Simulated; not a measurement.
CH2NSi: molecular dynamics (part 1 of 2)

CH2NSi, multiplicity 2, SMILES [C]1=N[SiH2]1, computed with UKS PBE-D4/cc-pVDZ.

Figures and captions count atoms from 1; the log counts them from 0 in places.

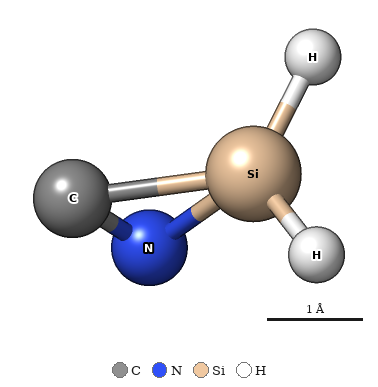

The structure as given in the input (ball-and-stick view, seen at a tilt). Bond lengths as drawn: C–N 1.26 Å, C–Si 1.95 Å, H–Si 1.44 Å and N–Si 1.76 Å.

### Key numbers

```json
{"quantity": "outcome", "value": "finished"}
{"quantity": "mean temperature over the second half", "value": "425 K"}
{"quantity": "trajectory", "value": "80 steps, 40 fs"}
{"quantity": "ensemble", "value": "nve"}
{"quantity": "temperature in the input", "value": "100 K"}
{"quantity": "time step", "value": "0.5 fs"}
{"quantity": "potential energy (last step)", "value": "−10427.0264 eV"}
{"quantity": "mean-field energy (last step)", "value": "−10426.9417 eV"}
{"quantity": "dispersion energy (last step)", "value": "−0.0847 eV"}
{"quantity": "⟨S²⟩ (last step)", "value": "0.755"}
{"quantity": "SCF solution under orbital rotations (last step)", "value": "stable"}
{"quantity": "largest force (length of the vector) (last step)", "value": "1.576 eV/Å"}
{"quantity": "dipole moment (last step)", "value": "1.84 D"}
{"quantity": "hardware", "value": "1 CPU thread, shared host"}
{"quantity": "wall time", "value": "1.9 min"}
{"quantity": "peak memory", "value": "0.15 GiB"}
```

### Notes

So short a trajectory is not equilibrated.

### The input
```yaml
crystal:
  periodic: [false, false, false]
  atoms:
    - {symbol: C, position_ang: [0.938940, -0.805710, 0.972450]}
    - {symbol: N, position_ang: [-0.079620, -0.182200, 1.360180]}
    - {symbol: Si, position_ang: [-0.111700, 0.140640, -0.368900]}
    - {symbol: H, position_ang: [-1.065520, -0.602020, -1.159840]}
    - {symbol: H, position_ang: [0.317900, 1.449280, -0.803890]}
basis:
  gaussian: {orbitals: cc-pVDZ}
magnetization: {spin_polarized: true, initial_magnetization: 1}
hamiltonian: {xc: pbe, dispersion: d4}
md: {n_steps: 80, timestep: 0.5, temperature: 100, ensemble: nve, seed: 370, initial_velocities: maxwell_boltzmann}
```

Command:
```bash
dft run in.yaml --threads 1 --pin off --events-out ev --progress --plain --max-ram 4352MiB
```

### What the program printed
```
Functional definition: PBE
  name "PBE"
  cite "Perdew, Burke & Ernzerhof, Phys. Rev. Lett. 77, 3865 (1996) doi:10.1103/PhysRevLett.77.3865"
  parent pbe
  parameter kappa = 0.804
  parameter beta = 0.06672455060314922
  exchange = pbe_x(kappa = kappa, mu = beta*pi^2/3)
  correlation = pbe_c(beta = beta)
732 factors; their error is unknown
mean field evaluation 1: about -10421.5823 eV, gradient 3.2e1 eV
mean field evaluation 2: about -10387.4840 eV, gradient 7.9e1 eV
mean field evaluation 4: about -10425.8411 eV, gradient 1.5e1 eV
mean field evaluation 8: about -10426.8857 eV, gradient 1.6e-1 eV
mean field evaluation 16: about -10426.8667 eV, gradient 5.4e-5 eV
mean field -10426.86672985 eV, -383.1802847379 hartree, gradient 5.4e-5 eV, S^2 0.754778; 0 other end points of the search recorded, 0 dependent functions left out
the calculation of the forces begins
reference -10426.86675898 eV, -383.1802858085 hartree; 15, 14 occupied and 41, 42 virtual orbitals, 732 factors
md step     0: t =     0.00 fs  T =   100.0 K  F+E_penalty+E_count = -10426.94883475 eV  E_kin = 0.038778 eV  conserved = -10426.91005675 eV  (27 SCF iters)
these checks for a lower state are left out or cut short: starts, cluster_reference, orbital_swaps, neighbouring_geometries, increment
732 factors; their error is unknown
mean field -10426.87302733 eV, -383.1805161660 hartree, gradient 2.5e-5 eV, S^2 0.754798; 0 other end points of the search recorded, 0 dependent functions left out
the calculation of the forces begins
reference -10426.87305646 eV, -383.1805172365 hartree; 15, 14 occupied and 41, 42 virtual orbitals, 732 factors
md step     1: t =     0.50 fs  T =   116.1 K  F+E_penalty+E_count = -10426.95511632 eV  E_kin = 0.045032 eV  conserved = -10426.91008405 eV  (27 SCF iters)
[... from here on the SCF iterations and repeated set-up lines of each step are left out, up to the last step ...]
md step     2: t =     1.00 fs  T =   140.2 K  F+E_penalty+E_count = -10426.96448833 eV  E_kin = 0.054352 eV  conserved = -10426.91013639 eV  (33 SCF iters)
md step     3: t =     1.50 fs  T =   169.9 K  F+E_penalty+E_count = -10426.97609817 eV  E_kin = 0.065893 eV  conserved = -10426.91020501 eV  (32 SCF iters)
md step     4: t =     2.00 fs  T =   202.5 K  F+E_penalty+E_count = -10426.98882089 eV  E_kin = 0.078542 eV  conserved = -10426.91027904 eV  (33 SCF iters)
md step     5: t =     2.50 fs  T =   234.9 K  F+E_penalty+E_count = -10427.00143844 eV  E_kin = 0.091093 eV  conserved = -10426.91034581 eV  (32 SCF iters)
md step     6: t =     3.00 fs  T =   264.2 K  F+E_penalty+E_count = -10427.01283997 eV  E_kin = 0.102446 eV  conserved = -10426.91039400 eV  (32 SCF iters)
md step     7: t =     3.50 fs  T =   288.3 K  F+E_penalty+E_count = -10427.02220301 eV  E_kin = 0.111787 eV  conserved = -10426.91041577 eV  (32 SCF iters)
md step     8: t =     4.00 fs  T =   306.1 K  F+E_penalty+E_count = -10427.02911834 eV  E_kin = 0.118710 eV  conserved = -10426.91040851 eV  (32 SCF iters)
md step     9: t =     4.50 fs  T =   317.9 K  F+E_penalty+E_count = -10427.03363239 eV  E_kin = 0.123257 eV  conserved = -10426.91037579 eV  (32 SCF iters)
md step    10: t =     5.00 fs  T =   324.6 K  F+E_penalty+E_count = -10427.03620045 eV  E_kin = 0.125876 eV  conserved = -10426.91032485 eV  (32 SCF iters)
md step    11: t =     5.50 fs  T =   328.3 K  F+E_penalty+E_count = -10427.03757270 eV  E_kin = 0.127307 eV  conserved = -10426.91026569 eV  (32 SCF iters)
md step    12: t =     6.00 fs  T =   331.2 K  F+E_penalty+E_count = -10427.03863919 eV  E_kin = 0.128431 eV  conserved = -10426.91020866 eV  (32 SCF iters)
md step    13: t =     6.50 fs  T =   335.5 K  F+E_penalty+E_count = -10427.04026749 eV  E_kin = 0.130105 eV  conserved = -10426.91016283 eV  (32 SCF iters)
md step    14: t =     7.00 fs  T =   343.0 K  F+E_penalty+E_count = -10427.04315846 eV  E_kin = 0.133024 eV  conserved = -10426.91013466 eV  (32 SCF iters)
md step    15: t =     7.50 fs  T =   354.9 K  F+E_penalty+E_count = -10427.04773847 eV  E_kin = 0.137610 eV  conserved = -10426.91012834 eV  (32 SCF iters)
md step    16: t =     8.00 fs  T =   371.2 K  F+E_penalty+E_count = -10427.05409437 eV  E_kin = 0.143949 eV  conserved = -10426.91014502 eV  (32 SCF iters)
md step    17: t =     8.50 fs  T =   391.4 K  F+E_penalty+E_count = -10427.06195627 eV  E_kin = 0.151774 eV  conserved = -10426.91018238 eV  (30 SCF iters)
md step    18: t =     9.00 fs  T =   413.9 K  F+E_penalty+E_count = -10427.07073007 eV  E_kin = 0.160494 eV  conserved = -10426.91023587 eV  (32 SCF iters)
md step    19: t =     9.50 fs  T =   436.5 K  F+E_penalty+E_count = -10427.07957436 eV  E_kin = 0.169276 eV  conserved = -10426.91029798 eV  (32 SCF iters)
md step    20: t =    10.00 fs  T =   456.9 K  F+E_penalty+E_count = -10427.08752072 eV  E_kin = 0.177162 eV  conserved = -10426.91035921 eV  (32 SCF iters)
md step    21: t =    10.50 fs  T =   472.5 K  F+E_penalty+E_count = -10427.09362491 eV  E_kin = 0.183216 eV  conserved = -10426.91040916 eV  (32 SCF iters)
md step    22: t =    11.00 fs  T =   481.4 K  F+E_penalty+E_count = -10427.09713059 eV  E_kin = 0.186692 eV  conserved = -10426.91043825 eV  (32 SCF iters)
md step    23: t =    11.50 fs  T =   482.7 K  F+E_penalty+E_count = -10427.09761789 eV  E_kin = 0.187178 eV  conserved = -10426.91043988 eV  (32 SCF iters)
md step    24: t =    12.00 fs  T =   476.3 K  F+E_penalty+E_count = -10427.09510378 eV  E_kin = 0.184692 eV  conserved = -10426.91041226 eV  (32 SCF iters)
md step    25: t =    12.50 fs  T =   463.4 K  F+E_penalty+E_count = -10427.09006604 eV  E_kin = 0.179707 eV  conserved = -10426.91035940 eV  (32 SCF iters)
md step    26: t =    13.00 fs  T =   446.4 K  F+E_penalty+E_count = -10427.08337722 eV  E_kin = 0.173087 eV  conserved = -10426.91029067 eV  (32 SCF iters)
md step    27: t =    13.50 fs  T =   427.9 K  F+E_penalty+E_count = -10427.07615783 eV  E_kin = 0.165940 eV  conserved = -10426.91021821 eV  (32 SCF iters)
md step    28: t =    14.00 fs  T =   411.1 K  F+E_penalty+E_count = -10427.06958256 eV  E_kin = 0.159428 eV  conserved = -10426.91015478 eV  (32 SCF iters)
md step    29: t =    14.50 fs  T =   398.6 K  F+E_penalty+E_count = -10427.06467880 eV  E_kin = 0.154568 eV  conserved = -10426.91011062 eV  (32 SCF iters)
md step    30: t =    15.00 fs  T =   392.1 K  F+E_penalty+E_count = -10427.06215741 eV  E_kin = 0.152064 eV  conserved = -10426.91009341 eV  (32 SCF iters)
md step    31: t =    15.50 fs  T =   392.5 K  F+E_penalty+E_count = -10427.06229310 eV  E_kin = 0.152187 eV  conserved = -10426.91010647 eV  (32 SCF iters)
md step    32: t =    16.00 fs  T =   399.0 K  F+E_penalty+E_count = -10427.06487046 eV  E_kin = 0.154722 eV  conserved = -10426.91014882 eV  (32 SCF iters)
md step    33: t =    16.50 fs  T =   410.0 K  F+E_penalty+E_count = -10427.06920304 eV  E_kin = 0.158989 eV  conserved = -10426.91021384 eV  (32 SCF iters)
md step    34: t =    17.00 fs  T =   422.8 K  F+E_penalty+E_count = -10427.07423763 eV  E_kin = 0.163947 eV  conserved = -10426.91029035 eV  (32 SCF iters)
md step    35: t =    17.50 fs  T =   434.2 K  F+E_penalty+E_count = -10427.07873707 eV  E_kin = 0.168374 eV  conserved = -10426.91036305 eV  (32 SCF iters)
md step    36: t =    18.00 fs  T =   441.2 K  F+E_penalty+E_count = -10427.08151845 eV  E_kin = 0.171102 eV  conserved = -10426.91041689 eV  (30 SCF iters)
md step    37: t =    18.50 fs  T =   441.6 K  F+E_penalty+E_count = -10427.08169064 eV  E_kin = 0.171250 eV  conserved = -10426.91044035 eV  (32 SCF iters)
md step    38: t =    19.00 fs  T =   434.3 K  F+E_penalty+E_count = -10427.07883462 eV  E_kin = 0.168406 eV  conserved = -10426.91042869 eV  (32 SCF iters)
md step    39: t =    19.50 fs  T =   419.6 K  F+E_penalty+E_count = -10427.07308210 eV  E_kin = 0.162697 eV  conserved = -10426.91038463 eV  (32 SCF iters)
md step    40: t =    20.00 fs  T =   399.1 K  F+E_penalty+E_count = -10427.06508066 eV  E_kin = 0.154764 eV  conserved = -10426.91031627 eV  (32 SCF iters)
md step    41: t =    20.50 fs  T =   375.6 K  F+E_penalty+E_count = -10427.05586706 eV  E_kin = 0.145632 eV  conserved = -10426.91023553 eV  (32 SCF iters)
md step    42: t =    21.00 fs  T =   352.1 K  F+E_penalty+E_count = -10427.04668334 eV  E_kin = 0.136528 eV  conserved = -10426.91015516 eV  (32 SCF iters)
md step    43: t =    21.50 fs  T =   331.9 K  F+E_penalty+E_count = -10427.03877897 eV  E_kin = 0.128693 eV  conserved = -10426.91008629 eV  (33 SCF iters)
md step    44: t =    22.00 fs  T =   317.7 K  F+E_penalty+E_count = -10427.03323272 eV  E_kin = 0.123195 eV  conserved = -10426.91003724 eV  (28 SCF iters)
md step    45: t =    22.50 fs  T =   311.5 K  F+E_penalty+E_count = -10427.03081596 eV  E_kin = 0.120803 eV  conserved = -10426.91001344 eV  (27 SCF iters)
md step    46: t =    23.00 fs  T =   314.3 K  F+E_penalty+E_count = -10427.03190554 eV  E_kin = 0.121889 eV  conserved = -10426.91001664 eV  (28 SCF iters)
md step    47: t =    23.50 fs  T =   326.0 K  F+E_penalty+E_count = -10427.03645083 eV  E_kin = 0.126405 eV  conserved = -10426.91004576 eV  (27 SCF iters)
md step    48: t =    24.00 fs  T =   345.3 K  F+E_penalty+E_count = -10427.04399023 eV  E_kin = 0.133894 eV  conserved = -10426.91009673 eV  (33 SCF iters)
md step    49: t =    24.50 fs  T =   370.2 K  F+E_penalty+E_count = -10427.05371493 eV  E_kin = 0.143552 eV  conserved = -10426.91016318 eV  (32 SCF iters)
md step    50: t =    25.00 fs  T =   398.0 K  F+E_penalty+E_count = -10427.06457268 eV  E_kin = 0.154336 eV  conserved = -10426.91023649 eV  (32 SCF iters)
md step    51: t =    25.50 fs  T =   425.8 K  F+E_penalty+E_count = -10427.07540433 eV  E_kin = 0.165097 eV  conserved = -10426.91030691 eV  (33 SCF iters)
md step    52: t =    26.00 fs  T =   450.6 K  F+E_penalty+E_count = -10427.08509867 eV  E_kin = 0.174734 eV  conserved = -10426.91036463 eV  (32 SCF iters)
md step    53: t =    26.50 fs  T =   470.2 K  F+E_penalty+E_count = -10427.09274708 eV  E_kin = 0.182346 eV  conserved = -10426.91040128 eV  (32 SCF iters)
md step    54: t =    27.00 fs  T =   483.2 K  F+E_penalty+E_count = -10427.09777446 eV  E_kin = 0.187363 eV  conserved = -10426.91041153 eV  (33 SCF iters)
md step    55: t =    27.50 fs  T =   489.0 K  F+E_penalty+E_count = -10427.10002309 eV  E_kin = 0.189629 eV  conserved = -10426.91039441 eV  (32 SCF iters)
md step    56: t =    28.00 fs  T =   488.5 K  F+E_penalty+E_count = -10427.09977091 eV  E_kin = 0.189418 eV  conserved = -10426.91035249 eV  (31 SCF iters)
md step    57: t =    28.50 fs  T =   483.2 K  F+E_penalty+E_count = -10427.09768312 eV  E_kin = 0.187390 eV  conserved = -10426.91029292 eV  (32 SCF iters)
md step    58: t =    29.00 fs  T =   475.7 K  F+E_penalty+E_count = -10427.09470072 eV  E_kin = 0.184475 eV  conserved = -10426.91022565 eV  (32 SCF iters)
md step    59: t =    29.50 fs  T =   468.6 K  F+E_penalty+E_count = -10427.09188665 eV  E_kin = 0.181725 eV  conserved = -10426.91016183 eV  (32 SCF iters)
md step    60: t =    30.00 fs  T =   464.5 K  F+E_penalty+E_count = -10427.09025053 eV  E_kin = 0.180138 eV  conserved = -10426.91011246 eV  (32 SCF iters)
md step    61: t =    30.50 fs  T =   465.4 K  F+E_penalty+E_count = -10427.09057267 eV  E_kin = 0.180485 eV  conserved = -10426.91008752 eV  (32 SCF iters)
md step    62: t =    31.00 fs  T =   472.3 K  F+E_penalty+E_count = -10427.09324774 eV  E_kin = 0.183154 eV  conserved = -10426.91009416 eV  (31 SCF iters)
md step    63: t =    31.50 fs  T =   484.9 K  F+E_penalty+E_count = -10427.09817634 eV  E_kin = 0.188042 eV  conserved = -10426.91013468 eV  (31 SCF iters)
md step    64: t =    32.00 fs  T =   501.7 K  F+E_penalty+E_count = -10427.10473674 eV  E_kin = 0.194533 eV  conserved = -10426.91020396 eV  (32 SCF iters)
md step    65: t =    32.50 fs  T =   519.8 K  F+E_penalty+E_count = -10427.11186443 eV  E_kin = 0.201574 eV  conserved = -10426.91029010 eV  (32 SCF iters)
md step    66: t =    33.00 fs  T =   536.0 K  F+E_penalty+E_count = -10427.11823618 eV  E_kin = 0.207859 eV  conserved = -10426.91037721 eV  (32 SCF iters, 3 dispersion substeps)
md step    67: t =    33.50 fs  T =   546.9 K  F+E_penalty+E_count = -10427.12252203 eV  E_kin = 0.212074 eV  conserved = -10426.91044768 eV  (32 SCF iters, 3 dispersion substeps)
md step    68: t =    34.00 fs  T =   549.7 K  F+E_penalty+E_count = -10427.12364569 eV  E_kin = 0.213157 eV  conserved = -10426.91048899 eV  (32 SCF iters, 3 dispersion substeps)
md step    69: t =    34.50 fs  T =   542.8 K  F+E_penalty+E_count = -10427.12098237 eV  E_kin = 0.210488 eV  conserved = -10426.91049461 eV  (32 SCF iters, 3 dispersion substeps)
md step    70: t =    35.00 fs  T =   526.1 K  F+E_penalty+E_count = -10427.11445745 eV  E_kin = 0.203992 eV  conserved = -10426.91046564 eV  (31 SCF iters, 3 dispersion substeps)
md step    71: t =    35.50 fs  T =   500.6 K  F+E_penalty+E_count = -10427.10453201 eV  E_kin = 0.194123 eV  conserved = -10426.91040900 eV  (33 SCF iters, 3 dispersion substeps)
md step    72: t =    36.00 fs  T =   468.7 K  F+E_penalty+E_count = -10427.09209790 eV  E_kin = 0.181763 eV  conserved = -10426.91033516 eV  (32 SCF iters, 3 dispersion substeps)
md step    73: t =    36.50 fs  T =   433.4 K  F+E_penalty+E_count = -10427.07831746 eV  E_kin = 0.168062 eV  conserved = -10426.91025543 eV  (32 SCF iters, 3 dispersion substeps)
md step    74: t =    37.00 fs  T =   397.8 K  F+E_penalty+E_count = -10427.06444606 eV  E_kin = 0.154266 eV  conserved = -10426.91018049 eV  (32 SCF iters, 3 dispersion substeps)
md step    75: t =    37.50 fs  T =   365.0 K  F+E_penalty+E_count = -10427.05166553 eV  E_kin = 0.141547 eV  conserved = -10426.91011893 eV  (32 SCF iters, 3 dispersion substeps)
md step    76: t =    38.00 fs  T =   337.5 K  F+E_penalty+E_count = -10427.04094765 eV  E_kin = 0.130871 eV  conserved = -10426.91007706 eV  (31 SCF iters, 3 dispersion substeps)
md step    77: t =    38.50 fs  T =   316.9 K  F+E_penalty+E_count = -10427.03295499 eV  E_kin = 0.122897 eV  conserved = -10426.91005843 eV  (28 SCF iters, 3 dispersion substeps)
```
